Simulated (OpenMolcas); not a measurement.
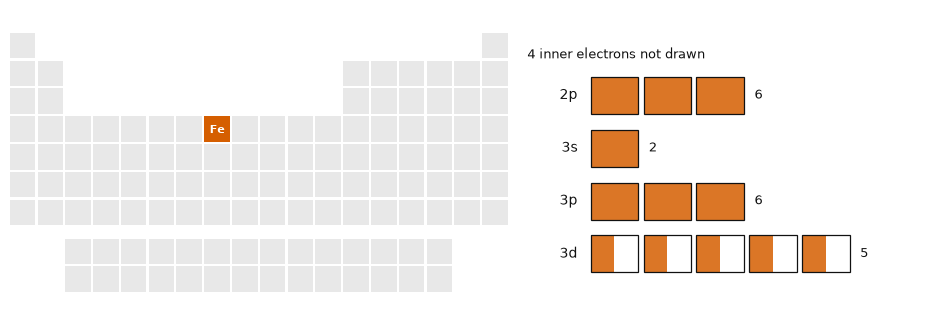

Left, the place of iron in the periodic table; right, the outer shells of the leading configuration of the lowest level: a box for each of the 2l + 1 orbitals, shaded by the share of the shell that is filled, with the electron count at the right.

**Run report: Fe³⁺, multiconfigurational calculation (part 1 of 2)**

Fe³⁺, among 2 point charges of −3 e at 2.07 Å, linear (D∞h), whose field is part of the energies. Computed at this level: state-averaged CASSCF, active space 5 electrons in the shell 3d, basis ANO-RCC-VDZP, DKH2 scalar Hamiltonian, spin-orbit coupling by RASSI with atomic mean-field integrals (OpenMolcas).

## The input
```
&GATEWAY
Coord
1

Fe 0.0 0.0 0.0
Basis=ANO-RCC-VDZP
Group=XYZ
NoMove
AngMom=0.0 0.0 0.0
AMFI
XField
1 Angstrom 0
0.000000 0.000000 2.070000 -3.000000
&SEWARD
&RASSCF
FileOrb=start.orb
Symmetry=1
Spin=6
nActEl=5 0 0
Inactive=3 6
Ras2=5 0
CIRoot=1 1 1
SDav=1
CIMx=300
Iter=120 100
PrWF=0.3
OrbListing=Nothing
MaxOrb=0
>>> COPY $Project.JobIph JOB001
&RASSCF
FileOrb=start.orb
Symmetry=1
Spin=4
nActEl=5 0 0
Inactive=3 6
Ras2=5 0
CIRoot=24 24 1
SDav=24
CIMx=300
Iter=120 100
PrWF=0.3
OrbListing=Nothing
MaxOrb=0
>>> COPY $Project.JobIph JOB002
&RASSCF
FileOrb=start.orb
Symmetry=1
Spin=2
nActEl=5 0 0
Inactive=3 6
Ras2=5 0
CIRoot=75 75 1
SDav=75
CIMx=300
Iter=120 100
PrWF=0.3
OrbListing=Nothing
MaxOrb=0
>>> COPY $Project.JobIph JOB003
&RASSI
NrOfJobIphs=3 1 24 75
1
1 2 3 4 5 6 7 8 9 10 11 12 13 14 15 16 17 18 19 20 21 22 23 24
1 2 3 4 5 6 7 8 9 10 11 12 13 14 15 16 17 18 19 20 21 22 23 24 25 26 27
28 29 30 31 32 33 34 35 36 37 38 39 40 41 42 43 44 45 46 47 48 49 50 51
52 53 54 55 56 57 58 59 60 61 62 63 64 65 66 67 68 69 70 71 72 73 74 75
IphNames
JOB001
JOB002
JOB003
EJob
SpinOrbit
DIPRint=1.0
SOCoupling=1000.0
Subsets=2
Property=9
'ANGMOM' 1 'ANGMOM' 2 'ANGMOM' 3 'MLTPL  1' 1 'MLTPL  1' 2 'MLTPL  1' 3
'AMFI' 1 'AMFI' 2 'AMFI' 3
SOProperty=3
'ANGMOM' 1 'ANGMOM' 2 'ANGMOM' 3
```

The file start.orb holds starting orbitals from an earlier step. A driver script formed the levels outside the program, from RASSI's spin-orbit matrix and the active-space energies, averaged over the components of each term or state.

Hardware: 1 thread of Intel Xeon (Sapphire Rapids), 10 GiB of memory available, shared host.

Run as:
```bash
OMP_NUM_THREADS=1 MOLCAS_MEM=1689 MOLCAS_PROJECT=a pymolcas a.inp > a.log  # once for each step of the input, in one work folder
```

## Output (extracts)
```
--- SEWARD ---
Basis set label: FE.ANO-RCC...5S4P2D1F.

      Electronic valence basis set:
      ------------------
      Associated Effective Charge  26.000000 au
      Associated Actual Charge     26.000000 au
      Nuclear Model: Point charge

      Shell  nPrim  nBasis  Cartesian Spherical Contaminant
         s      21       5        X
         p      15       4        X
         d      10       2                 X
         f       6       1                 X
                  Relativistic Douglas-Kroll-Hess integrals:
                    - DKH order of Hamiltonian: 2
                    - DKH order of Properties : 0
                  Atomic mean-field integrals
--- RASSCF ---
Wave function specifications:
      -----------------------------

      Number of closed shell electrons          18
      Number of electrons in active shells       5
      Max number of holes in RAS1 space          0
      Max nr of electrons in RAS3 space          0
      Number of inactive orbitals                9
      Number of active orbitals                  5
      Number of secondary orbitals              20
      Spin quantum number                      2.5
      State symmetry                             1
Orbital specifications:
      -----------------------

      Symmetry species                           1   2
                                                ag  au
      Frozen orbitals                            0   0
      Inactive orbitals                          3   6
      Active orbitals                            5   0
      RAS1 orbitals                              0   0
      RAS2 orbitals                              5   0
      RAS3 orbitals                              0   0
      Secondary orbitals                         7  13
      Deleted orbitals                           0   0
      Number of basis functions                 15  19
      Number of CSFs                             1
      Number of root(s) required                 1
      Iter CI   SX   CI       RASSCF       Energy    max ROT     max BLB   max BLB  Level Ln srch  Step   QN
          iter iter root      energy       change     param      element    value   shift minimum  type update
 Nr of preliminary CI iterations:   1
      Total energies have been shifted. Add                -1000.00 au
        1   1    7    1  -273.79345791    0.00E+00  -1.99E-01*   6  13 1  4.39E-01*  0.00   0.00    SX    NO
        2   1    7    1  -274.05501185   -2.62E-01*  7.24E-02    5  11 2  2.82E-01*  0.11   0.00    SX    NO
        3   1    7    1  -274.08067800   -2.57E-02* -5.11E-02    6  12 2 -1.09E-01*  0.00   0.00    SX    NO
        4   1    7    1  -274.08729829   -6.62E-03*  4.47E-02    5  11 2  7.70E-02*  0.04   0.00    SX    NO
        5   1    7    1  -274.08985662   -2.56E-03*  1.73E-02    6  12 2 -5.10E-02*  0.00   0.59    LS   YES
        6   1    6    1  -274.09246132   -2.60E-03*  6.36E-03    6   9 1 -3.14E-03*  0.00   1.07    QN   YES
        7   1    5    1  -274.09247986   -1.85E-05*  1.95E-03    6  10 1  1.75E-03*  0.00   0.69    QN   YES
        8   1    5    1  -274.09248584   -5.98E-06* -2.23E-04    6  12 2  2.23E-04*  0.00   0.94    QN   YES
        9   1    4    1  -274.09248591   -7.50E-08*  4.85E-05    6   9 1 -2.74E-05   0.00   0.87    QN   YES
       10   1    4    1  -274.09248591   -2.32E-09   2.50E-06    6   9 1  1.76E-06   0.00   0.98    QN   YES
      Convergence after 10 iterations
       11   1    4    1  -274.09248591   -7.96E-12   2.50E-06    5  11 2  4.72E-07   0.00   0.98    QN   YES
      Natural orbitals and occupation numbers for root  1
      sym 1:   1.000000   1.000000   1.000000   1.000000   1.000000
::    RASSCF root number  1 Total energy:  -1274.09248591
--- RASSCF ---
Wave function specifications:
      -----------------------------

      Number of closed shell electrons          18
      Number of electrons in active shells       5
      Max number of holes in RAS1 space          0
      Max nr of electrons in RAS3 space          0
      Number of inactive orbitals                9
      Number of active orbitals                  5
      Number of secondary orbitals              20
      Spin quantum number                      1.5
      State symmetry                             1
Orbital specifications:
      -----------------------

      Symmetry species                           1   2
                                                ag  au
      Frozen orbitals                            0   0
      Inactive orbitals                          3   6
      Active orbitals                            5   0
      RAS1 orbitals                              0   0
      RAS2 orbitals                              5   0
      RAS3 orbitals                              0   0
      Secondary orbitals                         7  13
      Deleted orbitals                           0   0
      Number of basis functions                 15  19
      Number of CSFs                            24
      Number of root(s) required                24
      Iter CI   SX   CI       RASSCF       Energy    max ROT     max BLB   max BLB  Level Ln srch  Step   QN
          iter iter root      energy       change     param      element    value   shift minimum  type update
 Nr of preliminary CI iterations:   1
      Total energies have been shifted. Add                -1000.00 au
        1   1    6    0  -273.87683688    0.00E+00  -2.07E-02    5  12 1 -2.42E-02*  0.00   0.00    SX    NO
        2   1    6    0  -273.87791068   -1.07E-03*  1.25E-02    6  12 2 -2.73E-02*  0.00   0.00    SX    NO
        3   1    6    0  -273.87817360   -2.63E-04*  9.76E-03    6  12 2  1.61E-02*  0.00   0.00    SX    NO
        4   1    6    0  -273.87829490   -1.21E-04*  7.41E-03    6  12 2 -1.19E-02*  0.00   0.00    SX    NO
        5   1    6    0  -273.87836053   -6.56E-05*  3.06E-03    6  12 2  8.47E-03*  0.00   0.58    LS   YES
        6   1    5    0  -273.87842947   -6.89E-05* -1.27E-04    5  10 2  8.66E-05   0.00   1.01    QN   YES
        7   1    4    0  -273.87842949   -1.40E-08* -3.42E-05    6  10 1 -2.89E-05   0.00   0.81    QN   YES
        8   1    3    0  -273.87842949   -1.42E-09   2.33E-06    5  10 2 -5.15E-06   0.00   0.91    QN   YES
      Convergence after  8 iterations
        9   1    3    0  -273.87842949   -2.73E-11   2.33E-06    6  12 2  4.22E-07   0.00   0.91    QN   YES
      Natural orbitals and occupation numbers for root  1
      sym 1:   1.000000   1.000000   0.354150   1.000000   1.645850
      Natural orbitals and occupation numbers for root  2
      sym 1:   1.645850   1.000000   0.354150   1.000000   1.000000
      Natural orbitals and occupation numbers for root  3
      sym 1:   1.319969   0.680031   1.000000   0.680031   1.319969
::    RASSCF root number  1 Total energy:  -1273.94291340
::    RASSCF root number  2 Total energy:  -1273.94291340
::    RASSCF root number  3 Total energy:  -1273.94079735
::    RASSCF root number  4 Total energy:  -1273.94079735
::    RASSCF root number  5 Total energy:  -1273.92950871
::    RASSCF root number  6 Total energy:  -1273.92950871
::    RASSCF root number  7 Total energy:  -1273.92631368
::    RASSCF root number  8 Total energy:  -1273.92631368
::    RASSCF root number  9 Total energy:  -1273.92512483
::    RASSCF root number 10 Total energy:  -1273.92512483
::    RASSCF root number 11 Total energy:  -1273.92174735
::    RASSCF root number 12 Total energy:  -1273.89988782
::    RASSCF root number 13 Total energy:  -1273.89531861
::    RASSCF root number 14 Total energy:  -1273.89531861
::    RASSCF root number 15 Total energy:  -1273.88621871
::    RASSCF root number 16 Total energy:  -1273.86243247
::    RASSCF root number 17 Total energy:  -1273.86243247
::    RASSCF root number 18 Total energy:  -1273.80763118
::    RASSCF root number 19 Total energy:  -1273.79342092
::    RASSCF root number 20 Total energy:  -1273.79342092
::    RASSCF root number 21 Total energy:  -1273.79318102
::    RASSCF root number 22 Total energy:  -1273.79318102
::    RASSCF root number 23 Total energy:  -1273.77440034
::    RASSCF root number 24 Total energy:  -1273.77440034
--- RASSCF ---
Wave function specifications:
      -----------------------------

      Number of closed shell electrons          18
      Number of electrons in active shells       5
      Max number of holes in RAS1 space          0
      Max nr of electrons in RAS3 space          0
      Number of inactive orbitals                9
      Number of active orbitals                  5
      Number of secondary orbitals              20
      Spin quantum number                      0.5
      State symmetry                             1
Orbital specifications:
      -----------------------

      Symmetry species                           1   2
                                                ag  au
      Frozen orbitals                            0   0
      Inactive orbitals                          3   6
      Active orbitals                            5   0
      RAS1 orbitals                              0   0
      RAS2 orbitals                              5   0
      RAS3 orbitals                              0   0
      Secondary orbitals                         7  13
      Deleted orbitals                           0   0
      Number of basis functions                 15  19
      Number of CSFs                            75
      Number of root(s) required                75
      Iter CI   SX   CI       RASSCF       Energy    max ROT     max BLB   max BLB  Level Ln srch  Step   QN
          iter iter root      energy       change     param      element    value   shift minimum  type update
 Nr of preliminary CI iterations:   1
      Total energies have been shifted. Add                -1000.00 au
        1   1    7    0  -273.75095880    0.00E+00  -1.23E-02    7  14 1 -1.41E-02*  0.00   0.00    SX    NO
        2   1    7    0  -273.75135859   -4.00E-04*  6.18E-03    6  12 2 -1.66E-02*  0.00   0.00    SX    NO
        3   1    7    0  -273.75145284   -9.43E-05*  4.86E-03    6  12 2  9.62E-03*  0.00   0.00    SX    NO
        4   1    7    0  -273.75149716   -4.43E-05*  3.49E-03    6  12 2 -7.12E-03*  0.00   0.00    SX    NO
        5   1    7    0  -273.75152014   -2.30E-05*  1.44E-03    6  12 2  5.03E-03*  0.00   0.58    LS   YES
        6   1    4    0  -273.75154351   -2.34E-05* -1.38E-05    4  11 2  2.23E-05   0.00   1.01    QN   YES
        7   1    4    0  -273.75154351   -1.11E-09   2.96E-06    6  10 1 -1.92E-06   0.00   0.99    QN   YES
      Convergence after  7 iterations
        8   1    4    0  -273.75154351   -6.14E-12   2.96E-06    6  12 2 -6.21E-07   0.00   0.99    QN   YES
      Natural orbitals and occupation numbers for root  1
      sym 1:   0.565409   1.000000   1.217295   1.000000   1.217295
      Natural orbitals and occupation numbers for root  2
      sym 1:   0.565409   1.000000   1.217295   1.000000   1.217295
      Natural orbitals and occupation numbers for root  3
      sym 1:   0.850090   0.823662   1.251293   0.823662   1.251293
::    RASSCF root number  1 Total energy:  -1273.86352150
::    RASSCF root number  2 Total energy:  -1273.86352150
::    RASSCF root number  3 Total energy:  -1273.86342835
::    RASSCF root number  4 Total energy:  -1273.86279411
::    RASSCF root number  5 Total energy:  -1273.86279411
::    RASSCF root number  6 Total energy:  -1273.86148589
::    RASSCF root number  7 Total energy:  -1273.86148589
::    RASSCF root number  8 Total energy:  -1273.86106001
::    RASSCF root number  9 Total energy:  -1273.86106001
::    RASSCF root number 10 Total energy:  -1273.85813715
::    RASSCF root number 11 Total energy:  -1273.85813715
::    RASSCF root number 12 Total energy:  -1273.85219507
::    RASSCF root number 13 Total energy:  -1273.85219507
::    RASSCF root number 14 Total energy:  -1273.83963013
::    RASSCF root number 15 Total energy:  -1273.83963013
::    RASSCF root number 16 Total energy:  -1273.83801109
::    RASSCF root number 17 Total energy:  -1273.83801109
::    RASSCF root number 18 Total energy:  -1273.83784076
::    RASSCF root number 19 Total energy:  -1273.83784076
::    RASSCF root number 20 Total energy:  -1273.83732770
::    RASSCF root number 21 Total energy:  -1273.82948503
::    RASSCF root number 22 Total energy:  -1273.82948503
::    RASSCF root number 23 Total energy:  -1273.82920164
::    RASSCF root number 24 Total energy:  -1273.82920164
::    RASSCF root number 25 Total energy:  -1273.82882507
::    RASSCF root number 26 Total energy:  -1273.82541404
::    RASSCF root number 27 Total energy:  -1273.82541404
::    RASSCF root number 28 Total energy:  -1273.82515534
::    RASSCF root number 29 Total energy:  -1273.82515534
::    RASSCF root number 30 Total energy:  -1273.81250132
```

(Continued in part 2.) Outcome of the run: converged.

The OpenMolcas run behind this took 24 s (wall time) on one thread of Intel Xeon Platinum 8488C (Sapphire Rapids). The machine was shared, so the time is rough.
